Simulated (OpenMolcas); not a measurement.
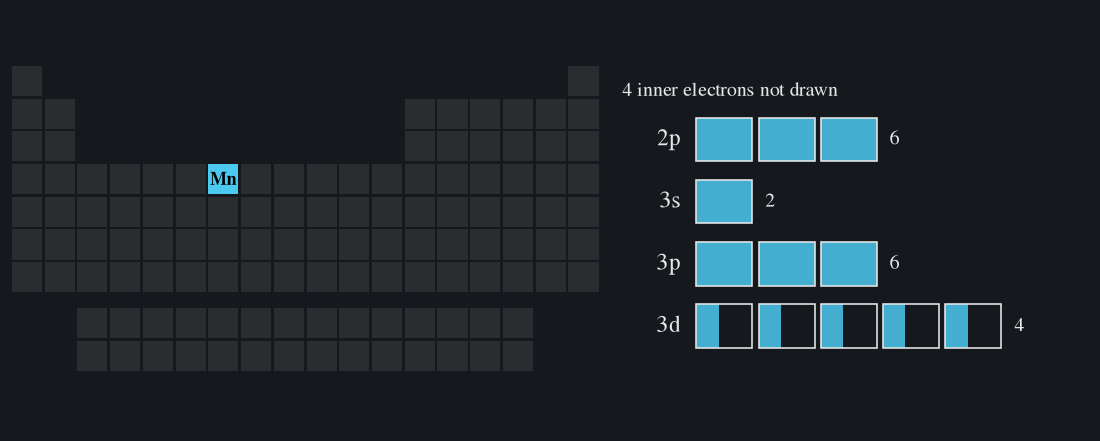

Left, the place of manganese in the periodic table; right, the outer shells of the leading configuration of the lowest level: a box for each of the 2l + 1 orbitals, shaded by the share of the shell that is filled, with the electron count at the right.

**Mn³⁺: multiconfigurational calculation (part 1 of 2)**

Mn³⁺, among 4 point charges of −1 e at 1.79 Å, tetrahedron (Td), whose field is part of the energies. Computed at this level: state-averaged CASSCF, active space 4 electrons in the shell 3d, basis ANO-RCC-VTZP, DKH2 scalar Hamiltonian, spin-orbit coupling by RASSI with atomic mean-field integrals (OpenMolcas).

**Input**
```
&GATEWAY
Coord
1

Mn 0.0 0.0 0.0
Basis=ANO-RCC-VTZP
Group=NoSym
NoMove
AngMom=0.0 0.0 0.0
AMFI
XField
4 Angstrom 0
1.033457 1.033457 1.033457 -1.000000
1.033457 -1.033457 -1.033457 -1.000000
-1.033457 1.033457 -1.033457 -1.000000
-1.033457 -1.033457 1.033457 -1.000000
&SEWARD
&RASSCF
FileOrb=start.orb
Symmetry=1
Spin=5
nActEl=4 0 0
Inactive=9
Ras2=5
CIRoot=5 5 1
SDav=5
CIMx=300
Iter=120 100
PrWF=0.3
OrbListing=Nothing
MaxOrb=0
>>> COPY $Project.JobIph JOB001
&RASSCF
FileOrb=start.orb
Symmetry=1
Spin=3
nActEl=4 0 0
Inactive=9
Ras2=5
CIRoot=45 45 1
SDav=45
CIMx=300
Iter=120 100
PrWF=0.3
OrbListing=Nothing
MaxOrb=0
>>> COPY $Project.JobIph JOB002
&RASSCF
FileOrb=start.orb
Symmetry=1
Spin=1
nActEl=4 0 0
Inactive=9
Ras2=5
CIRoot=50 50 1
SDav=50
CIMx=300
Iter=120 100
PrWF=0.3
OrbListing=Nothing
MaxOrb=0
>>> COPY $Project.JobIph JOB003
&RASSI
NrOfJobIphs=3 5 45 50
1 2 3 4 5
1 2 3 4 5 6 7 8 9 10 11 12 13 14 15 16 17 18 19 20 21 22 23 24 25 26 27
28 29 30 31 32 33 34 35 36 37 38 39 40 41 42 43 44 45
1 2 3 4 5 6 7 8 9 10 11 12 13 14 15 16 17 18 19 20 21 22 23 24 25 26 27
28 29 30 31 32 33 34 35 36 37 38 39 40 41 42 43 44 45 46 47 48 49 50
IphNames
JOB001
JOB002
JOB003
EJob
SpinOrbit
DIPRint=1.0
SOCoupling=1000.0
Subsets=2
Property=9
'ANGMOM' 1 'ANGMOM' 2 'ANGMOM' 3 'MLTPL  1' 1 'MLTPL  1' 2 'MLTPL  1' 3
'AMFI' 1 'AMFI' 2 'AMFI' 3
SOProperty=3
'ANGMOM' 1 'ANGMOM' 2 'ANGMOM' 3
```

The file start.orb holds starting orbitals from an earlier step. A driver script formed the levels outside the program, from RASSI's spin-orbit matrix and the active-space energies, averaged over the components of each term or state.

Hardware: 1 thread of Arm Neoverse V2, 24 GiB of memory available, shared host.

Run as:
```bash
OMP_NUM_THREADS=1 MOLCAS_MEM=1689 MOLCAS_PROJECT=a pymolcas a.inp > a.log  # once for each step of the input, in one work folder
```

**Output (extracts)**
```
--- SEWARD ---
Basis set label: MN.ANO-RCC...6S5P3D2F1G.

      Electronic valence basis set:
      ------------------
      Associated Effective Charge  25.000000 au
      Associated Actual Charge     25.000000 au
      Nuclear Model: Point charge

      Shell  nPrim  nBasis  Cartesian Spherical Contaminant
         s      21       6        X
         p      15       5        X
         d      10       3                 X
         f       6       2                 X
         g       4       1                 X
                  Relativistic Douglas-Kroll-Hess integrals:
                    - DKH order of Hamiltonian: 2
                    - DKH order of Properties : 0
                  Atomic mean-field integrals
--- RASSCF ---
Wave function specifications:
      -----------------------------

      Number of closed shell electrons          18
      Number of electrons in active shells       4
      Max number of holes in RAS1 space          0
      Max nr of electrons in RAS3 space          0
      Number of inactive orbitals                9
      Number of active orbitals                  5
      Number of secondary orbitals              45
      Spin quantum number                      2.0
      State symmetry                             1
Orbital specifications:
      -----------------------

      Symmetry species                           1
                                                 a
      Frozen orbitals                            0
      Inactive orbitals                          9
      Active orbitals                            5
      RAS1 orbitals                              0
      RAS2 orbitals                              5
      RAS3 orbitals                              0
      Secondary orbitals                        45
      Deleted orbitals                           0
      Number of basis functions                 59
      Number of CSFs                             5
      Number of root(s) required                 5
      Iter CI   SX   CI       RASSCF       Energy    max ROT     max BLB   max BLB  Level Ln srch  Step   QN
          iter iter root      energy       change     param      element    value   shift minimum  type update
 Nr of preliminary CI iterations:   1
      Total energies have been shifted. Add                -1000.00 au
        1   1   12    0  -158.77325228    0.00E+00  -1.79E-01*   8  22 1 -3.32E-01*  0.00   0.00    SX    NO
        2   1   13    0  -158.93015014   -1.57E-01*  5.28E-02    7  21 1  2.25E-01*  0.22   0.00    SX    NO
        3   1   12    0  -158.95340636   -2.33E-02* -3.04E-02    8  22 1 -8.78E-02*  0.07   0.00    SX    NO
        4   1   12    0  -158.95775852   -4.35E-03*  1.71E-02    9  23 1  4.91E-02*  0.14   0.00    SX    NO
        5   1   12    0  -158.95909610   -1.34E-03* -5.91E-03    9  23 1 -2.53E-02*  0.10   0.66    QN   YES
        6   1    8    0  -158.95959514   -4.99E-04* -1.13E-04    9  23 1 -4.78E-04*  0.12   1.02    QN   YES
        7   1    7    0  -158.95959533   -1.86E-07*  3.66E-05    8  13 1  2.94E-05   0.12   0.93    QN   YES
        8   1    7    0  -158.95959533   -6.04E-09   6.66E-06    9  23 1  9.55E-06   0.12   0.92    QN   YES
      Convergence after  8 iterations
        9   1    7    0  -158.95959533   -3.23E-10   6.66E-06    8  13 1  3.12E-06   0.12   0.92    QN   YES
      Natural orbitals and occupation numbers for root  1
      sym 1:   0.000000   1.000000   1.000000   1.000000   1.000000
      Natural orbitals and occupation numbers for root  2
      sym 1:   1.000000   0.000000   1.000000   1.000000   1.000000
      Natural orbitals and occupation numbers for root  3
      sym 1:   1.000000   1.000000   1.000000   0.000000   1.000000
::    RASSCF root number  1 Total energy:  -1158.96175960
::    RASSCF root number  2 Total energy:  -1158.96175960
::    RASSCF root number  3 Total energy:  -1158.96175960
::    RASSCF root number  4 Total energy:  -1158.95634893
::    RASSCF root number  5 Total energy:  -1158.95634893
--- RASSCF ---
Wave function specifications:
      -----------------------------

      Number of closed shell electrons          18
      Number of electrons in active shells       4
      Max number of holes in RAS1 space          0
      Max nr of electrons in RAS3 space          0
      Number of inactive orbitals                9
      Number of active orbitals                  5
      Number of secondary orbitals              45
      Spin quantum number                      1.0
      State symmetry                             1
Orbital specifications:
      -----------------------

      Symmetry species                           1
                                                 a
      Frozen orbitals                            0
      Inactive orbitals                          9
      Active orbitals                            5
      RAS1 orbitals                              0
      RAS2 orbitals                              5
      RAS3 orbitals                              0
      Secondary orbitals                        45
      Deleted orbitals                           0
      Number of basis functions                 59
      Number of CSFs                            45
      Number of root(s) required                45
      Iter CI   SX   CI       RASSCF       Energy    max ROT     max BLB   max BLB  Level Ln srch  Step   QN
          iter iter root      energy       change     param      element    value   shift minimum  type update
 Nr of preliminary CI iterations:   1
      Total energies have been shifted. Add                -1000.00 au
        1   1   11    0  -158.79592757    0.00E+00   1.66E-02   12  29 1 -1.70E-02*  0.12   0.00    SX    NO
        2   1   12    0  -158.79688774   -9.60E-04*  5.06E-03    7  22 1 -1.76E-02*  0.09   0.00    SX    NO
        3   1   11    0  -158.79701569   -1.28E-04*  3.06E-03    7  22 1  6.89E-03*  0.10   0.00    SX    NO
        4   1   10    0  -158.79705001   -3.43E-05* -1.55E-03    7  22 1 -4.37E-03*  0.10   0.00    SX    NO
        5   1    9    0  -158.79706009   -1.01E-05*  5.57E-04    7  22 1  2.31E-03*  0.10   0.64    QN   YES
        6   1    5    0  -158.79706449   -4.40E-06*  5.39E-06    6  17 1  9.21E-06   0.10   1.00    QN   YES
        7   1    4    0  -158.79706449   -3.39E-10   5.43E-07    6  17 1  3.08E-06   0.10   1.18    QN   YES
      Convergence after  7 iterations
        8   1    4    0  -158.79706449   -1.66E-11   5.43E-07    7  22 1 -1.80E-07   0.10   1.18    QN   YES
      Natural orbitals and occupation numbers for root  1
      sym 1:   0.683510   0.429046   1.437321   0.444960   1.005163
      Natural orbitals and occupation numbers for root  2
      sym 1:   0.483033   0.426324   1.081883   0.644052   1.364710
      Natural orbitals and occupation numbers for root  3
      sym 1:   0.658104   0.425377   1.388004   0.471175   1.057340
::    RASSCF root number  1 Total energy:  -1158.85733101
::    RASSCF root number  2 Total energy:  -1158.85733101
::    RASSCF root number  3 Total energy:  -1158.85733101
::    RASSCF root number  4 Total energy:  -1158.85541063
::    RASSCF root number  5 Total energy:  -1158.85541063
::    RASSCF root number  6 Total energy:  -1158.85541063
::    RASSCF root number  7 Total energy:  -1158.85199527
::    RASSCF root number  8 Total energy:  -1158.85199527
::    RASSCF root number  9 Total energy:  -1158.85199527
::    RASSCF root number 10 Total energy:  -1158.85127482
::    RASSCF root number 11 Total energy:  -1158.85127482
::    RASSCF root number 12 Total energy:  -1158.84216448
::    RASSCF root number 13 Total energy:  -1158.84216448
::    RASSCF root number 14 Total energy:  -1158.84216448
::    RASSCF root number 15 Total energy:  -1158.83747407
::    RASSCF root number 16 Total energy:  -1158.83747407
::    RASSCF root number 17 Total energy:  -1158.83747407
::    RASSCF root number 18 Total energy:  -1158.83642012
::    RASSCF root number 19 Total energy:  -1158.83642012
::    RASSCF root number 20 Total energy:  -1158.83642012
::    RASSCF root number 21 Total energy:  -1158.83523436
::    RASSCF root number 22 Total energy:  -1158.82839602
::    RASSCF root number 23 Total energy:  -1158.82839602
::    RASSCF root number 24 Total energy:  -1158.82839602
::    RASSCF root number 25 Total energy:  -1158.82519087
::    RASSCF root number 26 Total energy:  -1158.82519087
::    RASSCF root number 27 Total energy:  -1158.82294339
::    RASSCF root number 28 Total energy:  -1158.82294339
::    RASSCF root number 29 Total energy:  -1158.82294339
::    RASSCF root number 30 Total energy:  -1158.82212277
--- RASSCF ---
Wave function specifications:
      -----------------------------

      Number of closed shell electrons          18
      Number of electrons in active shells       4
      Max number of holes in RAS1 space          0
      Max nr of electrons in RAS3 space          0
      Number of inactive orbitals                9
      Number of active orbitals                  5
      Number of secondary orbitals              45
      Spin quantum number                      0.0
      State symmetry                             1
Orbital specifications:
      -----------------------

      Symmetry species                           1
                                                 a
      Frozen orbitals                            0
      Inactive orbitals                          9
      Active orbitals                            5
      RAS1 orbitals                              0
      RAS2 orbitals                              5
      RAS3 orbitals                              0
      Secondary orbitals                        45
      Deleted orbitals                           0
      Number of basis functions                 59
      Number of CSFs                            50
      Number of root(s) required                50
      Iter CI   SX   CI       RASSCF       Energy    max ROT     max BLB   max BLB  Level Ln srch  Step   QN
          iter iter root      energy       change     param      element    value   shift minimum  type update
 Nr of preliminary CI iterations:   1
      Total energies have been shifted. Add                -1000.00 au
        1   1   11    0  -158.71637005    0.00E+00  -7.83E-03   14  31 1 -7.87E-03*  0.10   0.00    SX    NO
        2   1   11    0  -158.71661199   -2.42E-04*  2.37E-03    6  17 1  7.74E-03*  0.09   0.00    SX    NO
        3   1   10    0  -158.71664467   -3.27E-05* -1.44E-03    6  17 1 -2.99E-03*  0.10   0.00    SX    NO
        4   1    9    0  -158.71665375   -9.08E-06* -7.46E-04    6  17 1  1.96E-03*  0.09   0.00    SX    NO
        5   1    9    0  -158.71665653   -2.78E-06*  2.71E-04    6  17 1 -1.05E-03*  0.09   0.64    QN   YES
        6   1    5    0  -158.71665781   -1.27E-06*  1.81E-06    6  17 1  5.13E-06   0.09   1.00    QN   YES
        7   1    3    0  -158.71665781   -6.32E-11  -2.09E-07    6  17 1  1.37E-06   0.09   1.15    QN   YES
      Convergence after  7 iterations
        8   1    3    0  -158.71665781    2.05E-12  -2.09E-07    6  16 1  5.57E-08   0.09   1.15    QN   YES
      Natural orbitals and occupation numbers for root  1
      sym 1:   0.205091   0.205091   1.692364   0.205091   1.692364
      Natural orbitals and occupation numbers for root  2
      sym 1:   0.153068   0.870338   1.588690   0.274737   1.113168
      Natural orbitals and occupation numbers for root  3
      sym 1:   0.343858   0.822459   1.154914   0.131127   1.547642
::    RASSCF root number  1 Total energy:  -1158.80855546
::    RASSCF root number  2 Total energy:  -1158.80573886
::    RASSCF root number  3 Total energy:  -1158.80573886
::    RASSCF root number  4 Total energy:  -1158.80573886
::    RASSCF root number  5 Total energy:  -1158.80301608
::    RASSCF root number  6 Total energy:  -1158.80301608
::    RASSCF root number  7 Total energy:  -1158.80301608
::    RASSCF root number  8 Total energy:  -1158.79832804
::    RASSCF root number  9 Total energy:  -1158.79822450
::    RASSCF root number 10 Total energy:  -1158.79822450
::    RASSCF root number 11 Total energy:  -1158.79759269
::    RASSCF root number 12 Total energy:  -1158.79759269
::    RASSCF root number 13 Total energy:  -1158.79759269
::    RASSCF root number 14 Total energy:  -1158.79457424
::    RASSCF root number 15 Total energy:  -1158.79287791
::    RASSCF root number 16 Total energy:  -1158.79287791
::    RASSCF root number 17 Total energy:  -1158.79287791
::    RASSCF root number 18 Total energy:  -1158.79134625
::    RASSCF root number 19 Total energy:  -1158.79134625
::    RASSCF root number 20 Total energy:  -1158.78679186
::    RASSCF root number 21 Total energy:  -1158.78679186
::    RASSCF root number 22 Total energy:  -1158.78679186
::    RASSCF root number 23 Total energy:  -1158.76359105
::    RASSCF root number 24 Total energy:  -1158.75337755
::    RASSCF root number 25 Total energy:  -1158.75337755
::    RASSCF root number 26 Total energy:  -1158.75337755
::    RASSCF root number 27 Total energy:  -1158.74677692
::    RASSCF root number 28 Total energy:  -1158.74677692
::    RASSCF root number 29 Total energy:  -1158.71902137
::    RASSCF root number 30 Total energy:  -1158.71795182
```

(Continued in part 2.) Outcome of the run: converged.

The OpenMolcas run behind this took 22 s (wall time) on one thread of Arm Neoverse V2. The machine was shared, so the time is rough.
